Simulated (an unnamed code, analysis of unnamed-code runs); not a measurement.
# Na_i (8-fold void) in Na2WO4 (Fd-3m), charge −1

How does the lattice of Na2WO4 (Fd-3m) respond to Na_i (8-fold void) at charge −1, and which states lie at the filling edge? The model is a cell of 56 host atoms with 1 Na put in.

Method: plane-wave PAW DFT, PBEsol; relaxation and single points of a defect supercell at fixed charge in a uniform background, in the unnamed code.

### Step 1. Set-up

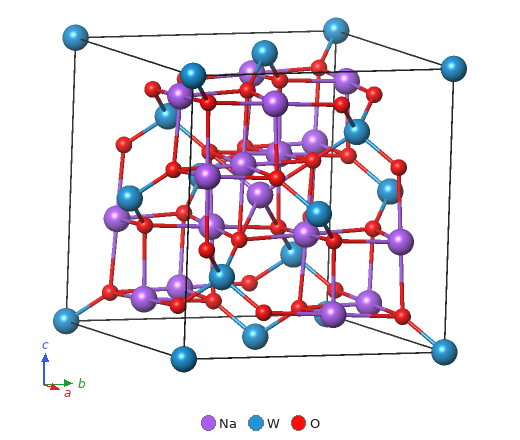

The cell as given, slightly off an axis (sodium purple, tungsten blue, oxygen red). Bonds to atoms that aren't drawn are left out. Some periodic images of atoms are drawn too.

The cell holds 57 atoms: 17 Na, 8 W and 32 O. Cell: a = 9.109 Å, b = 9.109 Å, c = 9.109 Å, α = 90.0°, β = 90.0°, γ = 90.0°. It derives from Na2WO4 (space group Fd-3m). Nearest the centre at fractional (0.250, 0.250, 0.250): Na57 at 0.00 Å, Na1 at 1.97 Å, Na13 at 1.97 Å, Na5 at 1.97 Å, Na9 at 1.97 Å, O41 at 2.16 Å, O45 at 2.16 Å, O49 at 2.16 Å. The cell carries charge −1.

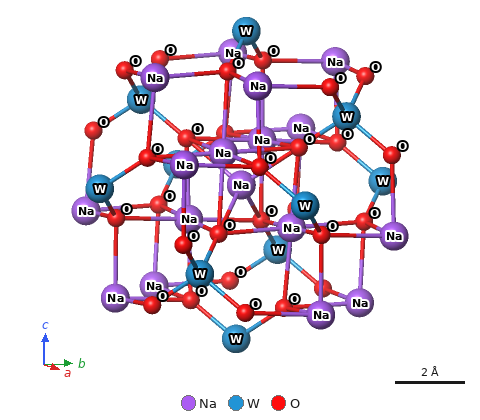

The atoms within 5 Å of the centre.

Known beforehand: the electronic dielectric constant, 2.87, and the static one, 6.09, from a response run on this crystal (DFPT, PBEsol) at that run's own cell.

The cell's shortest repeat is 9.1 Å.

The total moment is held at 2 μB.

### Step 2. Relaxation, PBEsol

Each atom starts 0.05 Å or so off its site in a random direction: a symmetric start keeps its symmetry, and would miss off-centre moves and Jahn–Teller distortions. Forces are taken at the zone centre alone. The cell holds 1 electron more than the neutral one, with a uniform background that keeps it neutral on the whole. The moment is locked at 2 μB to get this spin state; other moments, where tried, are runs of their own.

File qm1_M2.relax_smeared/input.yaml:

```yaml
crystal:
  lattice:
    - [9.1091061, 0.0, 0.0]
    - [0.0, 9.1091061, 0.0]
    - [0.0, 0.0, 9.1091061]
  atoms:
    - { symbol: Na, position: [0.125, 0.375, 0.375] }
    - { symbol: Na, position: [0.125, 0.875, 0.875] }
    - { symbol: Na, position: [0.625, 0.375, 0.875] }
    - { symbol: Na, position: [0.625, 0.875, 0.375] }
    - { symbol: Na, position: [0.375, 0.125, 0.375] }
    - { symbol: Na, position: [0.375, 0.625, 0.875] }
    - { symbol: Na, position: [0.875, 0.125, 0.875] }
    - { symbol: Na, position: [0.875, 0.625, 0.375] }
    - { symbol: Na, position: [0.375, 0.375, 0.125] }
    - { symbol: Na, position: [0.375, 0.875, 0.625] }
    - { symbol: Na, position: [0.875, 0.375, 0.625] }
    - { symbol: Na, position: [0.875, 0.875, 0.125] }
    - { symbol: Na, position: [0.125, 0.125, 0.125] }
    - { symbol: Na, position: [0.125, 0.625, 0.625] }
    - { symbol: Na, position: [0.625, 0.125, 0.625] }
    - { symbol: Na, position: [0.625, 0.625, 0.125] }
    - { symbol: W, position: [0.25, 0.25, 0.75] }
    - { symbol: W, position: [0.25, 0.75, 0.25] }
    - { symbol: W, position: [0.75, 0.25, 0.25] }
    - { symbol: W, position: [0.75, 0.75, 0.75] }
    - { symbol: W, position: [0.0, 0.0, 0.5] }
    - { symbol: W, position: [0.0, 0.5, 0.0] }
    - { symbol: W, position: [0.5, 0.0, 0.0] }
    - { symbol: W, position: [0.5, 0.5, 0.5] }
    - { symbol: O, position: [0.36328797, 0.13671203, 0.63671203] }
    - { symbol: O, position: [0.36328797, 0.63671203, 0.13671203] }
    - { symbol: O, position: [0.86328797, 0.13671203, 0.13671203] }
    - { symbol: O, position: [0.86328797, 0.63671203, 0.63671203] }
    - { symbol: O, position: [0.13671203, 0.36328797, 0.63671203] }
    - { symbol: O, position: [0.13671203, 0.86328797, 0.13671203] }
    - { symbol: O, position: [0.63671203, 0.36328797, 0.13671203] }
    - { symbol: O, position: [0.63671203, 0.86328797, 0.63671203] }
    - { symbol: O, position: [0.13671203, 0.13671203, 0.86328797] }
    - { symbol: O, position: [0.13671203, 0.63671203, 0.36328797] }
    - { symbol: O, position: [0.63671203, 0.13671203, 0.36328797] }
    - { symbol: O, position: [0.63671203, 0.63671203, 0.86328797] }
    - { symbol: O, position: [0.36328797, 0.36328797, 0.86328797] }
    - { symbol: O, position: [0.36328797, 0.86328797, 0.36328797] }
    - { symbol: O, position: [0.86328797, 0.36328797, 0.36328797] }
    - { symbol: O, position: [0.86328797, 0.86328797, 0.86328797] }
    - { symbol: O, position: [0.38671203, 0.11328797, 0.11328797] }
    - { symbol: O, position: [0.38671203, 0.61328797, 0.61328797] }
    - { symbol: O, position: [0.88671203, 0.11328797, 0.61328797] }
    - { symbol: O, position: [0.88671203, 0.61328797, 0.11328797] }
    - { symbol: O, position: [0.11328797, 0.38671203, 0.11328797] }
    - { symbol: O, position: [0.11328797, 0.88671203, 0.61328797] }
    - { symbol: O, position: [0.61328797, 0.38671203, 0.61328797] }
    - { symbol: O, position: [0.61328797, 0.88671203, 0.11328797] }
    - { symbol: O, position: [0.11328797, 0.11328797, 0.38671203] }
    - { symbol: O, position: [0.11328797, 0.61328797, 0.88671203] }
    - { symbol: O, position: [0.61328797, 0.11328797, 0.88671203] }
    - { symbol: O, position: [0.61328797, 0.61328797, 0.38671203] }
    - { symbol: O, position: [0.38671203, 0.38671203, 0.38671203] }
    - { symbol: O, position: [0.38671203, 0.88671203, 0.88671203] }
    - { symbol: O, position: [0.88671203, 0.38671203, 0.88671203] }
    - { symbol: O, position: [0.88671203, 0.88671203, 0.38671203] }
  supercell: [1, 1, 1]
  defects: [{ interstitial: { symbol: Na, position: [0.25, 0.25, 0.25] } }]
total_charge: -1
basis:
  ecutwfc: 420
  xc_grid: 2
hamiltonian:
  xc: pbesol
kpoints:
  mp_grid: { grid: [1, 1, 1] }
magnetization:
  spin_polarized: true
  initial_magnetization: 2
  spin_locking: { lock_magnetization: hard }
scf:
  occupations: { method: fermi_dirac, width: 0.01 }
  max_iter: 60
output:
  forces: true
  charged_corrections: { epsilon: 2.87, static_epsilon: 6.09 }
relax:
  f_tol: 0.01
  max_steps: 80
  random_displacement: { amplitude: 0.05, seed: 765 }
checkpoint:
  write: "../qm1_M2.relax_smeared.run"
  compress: false
  write_wavefunctions: true
  write_every: 100000
```

The run is started by

```
> dft run input.yaml --threads 4 --pin off --max-ram 7536MiB --backend cpu --events-out ev --progress --plain --runs-dir out
```

Numbers of over 12 decimals in the logs are rounded to 6 here.

The program printed:

```text
[... repeated set-up lines and file paths are left out, and long positions are rounded to six places ...]
Engine: dft, aarch64-unknown-linux-gnu
Pseudopotentials: kind: paw
Pseudopotential: Na, paw, valence charge 9, recommended cutoff 420 eV (normal), Na.paw
Pseudopotential: W, paw, valence charge 14, recommended cutoff 420 eV (normal), W.paw
Pseudopotential: O, paw, valence charge 6, recommended cutoff 420 eV (normal), O.paw
Functional definition: PBEsol
  exchange = pbesol_x
  correlation = pbesol_c
Crystal: 57 atoms, lattice volume = 755.835 Å³
Basis set: ecut = 420 eV, 14771 PW (Γ), exchange–correlation on 128×128×128 points (8 copies of the dense FFT grid, shifted against one another)
Bands: 287, of which v1, the nominal top of the filled ones, is band 229 counted from 1 (228 counted from 0)
Symmetry: 1 space group operations
k-points: 1
Non-local potential: Na, projectors of the file, l = 0: 3, l = 1: 2, l = 2: 1
Non-local potential: W, projectors of the file, l = 0: 3, l = 1: 2, l = 2: 2, l = 3: 1
Non-local potential: O, projectors of the file, l = 0: 2, l = 1: 2, l = 2: 1
PAW form: soft (Blöchl's): semilocal exchange-correlation on the pseudo side does not see the compensation charge
PAW frozen core: Na, regenerated for the run's functional, and the local potential with it (the file was generated under x = pbe(κ = 0.804, μ = 0.219515), c = pbe(β = 0.066725))
PAW frozen core: W, regenerated for the run's functional, and the local potential with it (the file was generated under x = pbe(κ = 0.804, μ = 0.219515), c = pbe(β = 0.066725))
PAW frozen core: O, regenerated for the run's functional, and the local potential with it (the file was generated under x = pbe(κ = 0.804, μ = 0.219515), c = pbe(β = 0.066725))
PAW one-centre angular grid: Na, 110 points (default); XC on 64 Gauss nodes
PAW one-centre angular grid: W, 590 points (default); XC on 64 Gauss nodes
PAW one-centre angular grid: O, 110 points (default); XC on 64 Gauss nodes
Initial density: superposition of atomic densities (chi_scale 0.1, normalization cell, long waves kept (reshape's long-wave potential 0.45 eV rms))
Starting moments: Σ|m| = 2 μB on 57 of 57 sites
Initial wavefunctions: pseudopotential atomic-orbital guess
Functional: x = pbesol(κ = 0.804, μ = 0.123457), c = pbesol(β = 0.046)
SCF iter   1: F=—  HF=-125085.246646 eV  |F-HF|=—  |Δ(HF+E_count)|=         —  Δρ=4.66e-2 (↑4.66e-2 ↓4.57e-2)  dr2=1.34e2  dr2_m=7.69e-2  M=2.000 μB ∫|m|=2.003 μB  β_m=0.30  ethr=3.10e-3  ⟨swp⟩=6.0  Hψ=2210  notcnv=0  defer=6
preconditioner: auto → Resta (q_TF=auto, 2.510 Å⁻¹)  ε∞=6.6  [insulator: Δε(μ)=0.405 eV  Ē_g=7.952 eV  σ=0.010 eV  W_gap=1.00  n_scr=202 (ndim 8)  ℏωp=18.8 eV  f_vac=0.000  D(μ)=0.00/eV (n_scr^D=0)  ε∞_Penn≈6.6]
spin=Collinear: Resta preconditioning applied to the charge; magnetization (m = ρ↑ − ρ↓) channel mixes plain (no charge-response kernel on spin).
SCF iter   2: F=—  HF=-125092.326459 eV  |F-HF|=—  |Δ(HF+E_count)|=    7.08e0  Δρ=3.09e-2 (↑3.09e-2 ↓3.08e-2)  dr2=6.69e1  dr2_m=2.47e-2  M=2.000 μB ∫|m|=2.009 μB  β_m=0.61  ethr=3.10e-3  ⟨swp⟩=3.0  Hψ=1044  notcnv=0  defer=105
SCF iter   3: F=—  HF=-125113.493705 eV  |F-HF|=—  |Δ(HF+E_count)|=    2.12e1  Δρ=9.48e-3 (↑9.48e-3 ↓9.33e-3)  dr2=4.70e0  dr2_m=4.03e-2  M=2.000 μB ∫|m|=2.021 μB  β_m=0.70  ethr=3.10e-3  ⟨swp⟩=3.5  Hψ=1061  notcnv=0  defer=100
SCF iter   4: F=—  HF=-125112.346511 eV  |F-HF|=—  |Δ(HF+E_count)|=    1.15e0  Δρ=3.72e-3 (↑3.72e-3 ↓3.40e-3)  dr2=5.61e-1  dr2_m=3.99e-3  M=2.000 μB ∫|m|=2.024 μB  β_m=0.82  ethr=1.03e-3  ⟨swp⟩=6.0  Hψ=1151  notcnv=0  defer=100
SCF iter   5: F=—  HF=-125112.626449 eV  |F-HF|=—  |Δ(HF+E_count)|=   2.80e-1  Δρ=1.73e-3 (↑1.73e-3 ↓1.60e-3)  dr2=9.23e-2  dr2_m=7.47e-4  M=2.000 μB ∫|m|=2.037 μB  β_m=0.91  ethr=1.23e-4  ⟨swp⟩=6.0  Hψ=1053  notcnv=0  defer=101
SCF iter   6: F=—  HF=-125112.613485 eV  |F-HF|=—  |Δ(HF+E_count)|=         —  Δρ=8.94e-4 (↑8.56e-4 ↓8.94e-4)  dr2=1.95e-2  dr2_m=2.27e-4  M=2.000 μB ∫|m|=2.048 μB  β_m=0.91  ethr=2.01e-5  ⟨swp⟩=7.0  Hψ=1143  notcnv=0  defer=94
SCF iter   7: F=—  HF=-125112.625684 eV  |F-HF|=—  |Δ(HF+E_count)|=   1.22e-2  Δρ=3.20e-4 (↑3.20e-4 ↓2.04e-4)  dr2=1.78e-3  dr2_m=1.26e-4  M=2.000 μB ∫|m|=2.049 μB  β_m=0.90  ethr=4.26e-6  ⟨swp⟩=3.5  Hψ=872  notcnv=0  defer=98
SCF iter   8: F=—  HF=-125112.626182 eV  |F-HF|=—  |Δ(HF+E_count)|=   4.98e-4  Δρ=1.24e-4 (↑1.24e-4 ↓7.80e-5)  dr2=2.79e-4  dr2_m=1.60e-5  M=2.000 μB ∫|m|=2.049 μB  β_m=0.92  ethr=3.88e-7  ⟨swp⟩=5.0  Hψ=1105  notcnv=0  defer=94
SCF iter   9: F=—  HF=-125112.626277 eV  |F-HF|=—  |Δ(HF+E_count)|=   9.57e-5  Δρ=4.66e-5 (↑4.66e-5 ↓3.19e-5)  dr2=4.42e-5  dr2_m=2.67e-6  M=2.000 μB ∫|m|=2.050 μB  β_m=0.91  ethr=6.09e-8  ⟨swp⟩=2.0  Hψ=978  notcnv=0  defer=94
SCF iter  10: F=—  HF=-125112.626289 eV  |F-HF|=—  |Δ(HF+E_count)|=   1.17e-5  Δρ=2.56e-5 (↑2.56e-5 ↓1.38e-5)  dr2=1.41e-5  dr2_m=8.84e-7  M=2.000 μB ∫|m|=2.050 μB  β_m=0.95  ethr=9.65e-9  ⟨swp⟩=2.0  Hψ=1033  notcnv=0  defer=94
SCF iter  11: F=—  HF=-125112.626292 eV  |F-HF|=—  |Δ(HF+E_count)|=   2.68e-6  Δρ=1.12e-5 (↑1.12e-5 ↓8.85e-6)  dr2=2.88e-6  dr2_m=9.66e-8  M=2.000 μB ∫|m|=2.050 μB  β_m=0.93  ethr=3.07e-9  ⟨swp⟩=2.0  Hψ=1008  notcnv=0  defer=94
SCF iter  12: F=—  HF=-125112.626293 eV  |F-HF|=—  |Δ(HF+E_count)|=   7.35e-7  Δρ=3.94e-6 (↑3.94e-6 ↓2.96e-6)  dr2=3.99e-7  dr2_m=1.37e-8  M=2.000 μB ∫|m|=2.050 μB  β_m=0.93  ethr=6.30e-10  ⟨swp⟩=2.0  Hψ=904  notcnv=0  defer=94
SCF iter  13: F=—  HF=-125112.626293 eV  |F-HF|=—  |Δ(HF+E_count)|=   1.84e-7  Δρ=9.50e-6 (↑9.50e-6 ↓1.48e-6)  dr2=1.60e-6  dr2_m=1.47e-7  M=2.000 μB ∫|m|=2.050 μB  β_m=0.91  ethr=8.71e-11  ⟨swp⟩=1.0  Hψ=1599  notcnv=0
SCF iter  14: F=-125112.626293 eV  HF=-125112.626293 eV  |F-HF|=5.28e-8  |Δ(HF+E_count)|=   4.49e-8  Δρ=1.83e-6 (↑1.83e-6 ↓6.72e-7)  dr2=7.74e-8  dr2_m=4.75e-9  M=2.000 μB ∫|m|=2.050 μB  ethr=8.71e-11  ⟨swp⟩=2.0  Hψ=1037  notcnv=0
SCF 1 converged in 14 iterations: F = -125112.626293 eV  dr2 = 7.74e-8
  greatest PAW one-centre occupation: 1.001 electrons in one spin orbital (limit 2), on the Na atom at site 8 (counted from 0), in its partial waves of l = 1
relax step   1: F+E_penalty+E_count = -125112.62629270 eV  Δ(F+E_penalty+E_count) = +0.000e0 eV  max|allowed force component| = 4.485e0 eV/Å  Δτ_max = 0.0000 Å  (14 SCF iters, dr2 threshold 2.50e-6 eV, accepted)
[... the SCF cycles and remarks between the steps are left out from here to the last step ...]
[...]
relax step  16: F+E_penalty+E_count = -125115.89452120 eV  Δ(F+E_penalty+E_count) = -3.886e-3 eV  max|allowed force component| = 4.658e-2 eV/Å  Δτ_max = 0.0164 Å  (11 SCF iters, accepted)
relax step  17: F+E_penalty+E_count = -125115.89598665 eV  Δ(F+E_penalty+E_count) = -1.465e-3 eV  max|allowed force component| = 3.903e-2 eV/Å  Δτ_max = 0.0312 Å  (10 SCF iters, dr2 threshold 1.56e-6 eV, accepted)
relax step  18: F+E_penalty+E_count = -125115.89697633 eV  Δ(F+E_penalty+E_count) = -9.897e-4 eV  max|allowed force component| = 1.334e-2 eV/Å  Δτ_max = 0.0111 Å  (9 SCF iters, dr2 threshold 1.07e-6 eV, accepted)
relax step  19: F+E_penalty+E_count = -125115.89702553 eV  Δ(F+E_penalty+E_count) = -4.920e-5 eV  max|allowed force component| = 1.692e-2 eV/Å  Δτ_max = 0.0056 Å  (9 SCF iters, accepted)
SCF iter   1: F=—  HF=-125115.895549 eV  |F-HF|=—  |Δ(HF+E_count)|=         —  Δρ=1.82e-4 (↑1.82e-4 ↓1.82e-4)  dr2=5.17e-4  dr2_m=1.78e-5  M=2.000 μB ∫|m|=2.076 μB  β_m=0.65  ethr=1.04e-6  ⟨swp⟩=4.5  Hψ=1260  notcnv=0  defer=94
SCF iter   2: F=—  HF=-125115.897260 eV  |F-HF|=—  |Δ(HF+E_count)|=   1.71e-3  Δρ=7.78e-5 (↑7.56e-5 ↓7.78e-5)  dr2=1.04e-4  dr2_m=2.62e-6  M=2.000 μB ∫|m|=2.076 μB  β_m=0.65  ethr=1.13e-7  ⟨swp⟩=2.0  Hψ=842  notcnv=0  defer=94
SCF iter   3: F=—  HF=-125115.897239 eV  |F-HF|=—  |Δ(HF+E_count)|=   2.11e-5  Δρ=1.79e-5 (↑1.79e-5 ↓1.20e-5)  dr2=6.83e-6  dr2_m=4.58e-7  M=2.000 μB ∫|m|=2.076 μB  β_m=0.71  ethr=2.28e-8  ⟨swp⟩=2.0  Hψ=936  notcnv=0  defer=94
SCF iter   4: F=—  HF=-125115.897241 eV  |F-HF|=—  |Δ(HF+E_count)|=   1.67e-6  Δρ=8.96e-6 (↑8.96e-6 ↓5.77e-6)  dr2=2.10e-6  dr2_m=9.41e-8  M=2.000 μB ∫|m|=2.076 μB  β_m=0.86  ethr=1.49e-9  ⟨swp⟩=2.0  Hψ=856  notcnv=0  defer=94
SCF iter   5: F=—  HF=-125115.897241 eV  |F-HF|=—  |Δ(HF+E_count)|=   7.33e-7  Δρ=3.81e-6 (↑3.81e-6 ↓2.56e-6)  dr2=1.95e-7  dr2_m=2.50e-8  M=2.000 μB ∫|m|=2.077 μB  β_m=0.93  ethr=4.58e-10  ⟨swp⟩=2.0  Hψ=990  notcnv=0  defer=94
SCF iter   6: F=—  HF=-125115.897241 eV  |F-HF|=—  |Δ(HF+E_count)|=   9.69e-8  Δρ=1.96e-6 (↑1.96e-6 ↓9.09e-7)  dr2=6.84e-8  dr2_m=6.14e-9  M=2.000 μB ∫|m|=2.077 μB  β_m=0.96  ethr=4.26e-11  ⟨swp⟩=2.0  Hψ=1022  notcnv=0  defer=94
iter 7 did not close the SCF: its close was put off for a magnetic moment that had not settled (scf_convergence_deferred on its scf_iter line)
SCF iter   7: F=-125115.897241 eV  HF=-125115.897242 eV  |F-HF|=7.45e-8  |Δ(HF+E_count)|=   3.57e-8  Δρ=1.66e-6 (↑1.66e-6 ↓1.13e-6)  dr2=8.75e-8  dr2_m=2.00e-9  M=2.000 μB ∫|m|=2.077 μB  β_m=0.93  ethr=1.49e-11  ⟨swp⟩=1.5  Hψ=1678  notcnv=0
SCF iter   8: F=-125115.897242 eV  HF=-125115.897242 eV  |F-HF|=1.66e-9  |Δ(HF+E_count)|=   8.44e-9  Δρ=4.19e-7 (↑4.19e-7 ↓2.50e-7)  dr2=2.80e-9  dr2_m=2.35e-10  M=2.000 μB ∫|m|=2.077 μB  ethr=1.49e-11  ⟨swp⟩=1.0  Hψ=1374  notcnv=0
SCF 20 converged in 8 iterations: F = -125115.897242 eV  dr2 = 2.80e-9
relax step  20: F+E_penalty+E_count = -125115.89724152 eV  Δ(F+E_penalty+E_count) = -2.160e-4 eV  max|allowed force component| = 5.747e-3 eV/Å  Δτ_max = 0.0037 Å  (8 SCF iters, accepted)
NSCF: frozen V_eff on 1 k-points
the band table was solved once a step of the walk had ended and its energy, with any forces and stress, was formed, with the checks that follow a solve (2068 applications of the Hamiltonian). They found nothing against the state; [...]
SCF converged after 8 iterations
Stability checked in part: among states of this total moment the steps that led to this state did not find it unstable. No probe was made; neither looks for a lower state of another moment (fixed_total_moment; see scf.lower_state_search)
Magnetization: 2.0000 μB (230.0000 up, 228.0000 down)
Absolute magnetization: 2.0831 μB (∫|ρ↑−ρ↓|, with the PAW one-centre terms)
Spin contamination: 0.0027 ħ² per cell (⟨S²⟩ above its minimum at these occupations)
Per-site moments (μB) at R_I (Å): [(0.00393115, 0.916679), (0.00161283, 0.945505), (0.00349933, 0.970580), [... 54 left out ...]
Free energy (F): -125115.897242 eV
Harris-Foulkes:  -125115.897242 eV  (|F-HF|=1.66e-9)
Internal energy: -125115.895714 eV  (E = F + TS)
E sigma→0 (E₀):  -125115.896478 eV
Entropy (-TS):   -0.001527 eV (-0.027 meV/atom)
Fermi energy:    9.481244 (↑ 9.621569, ↓ 7.160320) eV
--- Per-component energies (eV) ---
  E_band       = -5888.865737
  E_kinetic    = 11237.588599
  E_local      = -40945.056918  (includes V_loc(G=0)·N_el)
  E_nonlocal   = 3543.316791
  E_hartree    = 14410.322874
  E_xc         = -5100.874407
  E_vxc        = -5735.831091  (∫ρ·V_xc dr)
  E_paw        = -76666.182328  (= ΣΔE_a)
  E_vpaw       = -2809.607637  (= ΣTr[D̂ρ^β])
  E_aug_tail   = 0.078466  (compensation charges beyond the density's cutoff)
  E_ewald      = -31598.922137
  E_core_change = 3.833345  (= ΣΔE_core)
  E_smearing   = -0.001527  (= −TS)
  E_closure    = -0.000000  (closes the sum)
  E_deformation_potential = -14.543803  (in the stress; not in F)
  Σ components = -125115.897242   (vs F -125115.897242, Δ=0.00e0)
--- Forces (eV/Å), atoms counted from 1 ---
  atom   1  Na    -0.00070279     0.00052508     0.00015181
  atom   2  Na     0.00060994    -0.00012125    -0.00062481
  [... 2 atoms left out ...]
  atom   5  Na    -0.00012948     0.00114714     0.00036679
  [... 3 atoms left out ...]
  atom   9  Na    -0.00006037     0.00068239    -0.00050157
  [... 3 atoms left out ...]
  atom  13  Na    -0.00098144     0.00241406    -0.00102697
  [... 11 atoms left out ...]
  atom  25  O      0.00323649    -0.00207470    -0.00297906
  [... 15 atoms left out ...]
  atom  41  O     -0.00207686    -0.00050622     0.00165519
  [... 3 atoms left out ...]
  atom  45  O     -0.00119880     0.00062362    -0.00102237
  [... 3 atoms left out ...]
  atom  49  O      0.00107970    -0.00085610    -0.00107409
  [... 3 atoms left out ...]
  atom  53  O     -0.00031156     0.00129709    -0.00017582
  [... 3 atoms left out ...]
  atom  57  Na     0.00197955    -0.00574864     0.00004528
  max |Σ_I F_I| component: 1.13e-4 eV/Å
--- Charged-cell corrections in eV (Makov–Payne, q = -1.000 e, ε = 6.090) ---
  F (periodic)     = -125115.897242  (uncorrected; the corrections below are reported, never added to it)
  E_corr1          = +0.368242  (monopole, q²α_M/2εL)
  F Makov-Payne    = -125115.528999  (F + E_corr1; no measured alignment; for a localised charge, not one spread in a band: unchecked)
  no potential alignment in this run, which stands beside a crystal: run the host's input off dft write-host-input, and read the two finished runs by dft place-levels (neither reads a slab, a wire or a sheet, whose cell leaves a vacuum)
--- Band table (eV) ---
  k-point 0 ↑: bands = ["-68.3416", "-68.3413", "-68.3355", "-68.3015", [... 279 left out ...] "14.4872", "14.5459", "14.6026", "14.6245"]
  k-point 0 ↓: bands = ["-68.3264", "-68.3230", "-68.3227", "-68.2734", [... 279 left out ...] "14.5868", "14.6114", "14.6526", "14.6703"]
--- Relaxed structure (20 steps of the walk, 17 accepted, 0 SCFs on fresh bases) ---
  F+E_penalty+E_count = -125115.89724152 eV   max|allowed force component| = 5.747e-3 eV/Å
  atoms:
    - { symbol: Na, position: [0.109325, 0.419902, 0.390434] }
    - { symbol: Na, position: [0.124261, 0.865962, 0.873156] }
    [... 2 atoms left out ...]
    - { symbol: Na, position: [0.397025, 0.092948, 0.398169] }
    [... 3 atoms left out ...]
    - { symbol: Na, position: [0.389691, 0.421220, 0.110077] }
    [... 3 atoms left out ...]
    - { symbol: Na, position: [0.101328, 0.092124, 0.102499] }
    [... 11 atoms left out ...]
    - { symbol: O, position: [0.364739, 0.138563, 0.639197] }
    [... 15 atoms left out ...]
    - { symbol: O, position: [0.383027, 0.105014, 0.116325] }
    [... 3 atoms left out ...]
    - { symbol: O, position: [0.119999, 0.392997, 0.120523] }
    [... 3 atoms left out ...]
    - { symbol: O, position: [0.115896, 0.106130, 0.383425] }
    [... 3 atoms left out ...]
    - { symbol: O, position: [0.378831, 0.392375, 0.379352] }
    [... 3 atoms left out ...]
    - { symbol: Na, position: [0.249666, 0.245852, 0.249150] }
```

Wall time 4.8 min (4 threads of Arm Neoverse V2, shared host); peak memory 1.6 GiB.

(Part 1 of 2 ends here.)

[Logs are printed without paths, hosts, clocks, repeated set-up lines and the standing remarks that a program may print on its own settings, such as how far it seeks lower states.]

[Hosts, paths, dates, database ids (printed as entryN), source tags and the programs' standing remarks are cut or masked in the printed files.]

[A defect's name tells the site on which it was built; relaxed atoms can leave that site.]

[For some hosts the program warned that the k-mesh of the response run may be too coarse for force constants and the static dielectric constant; such warnings are not shown here.]
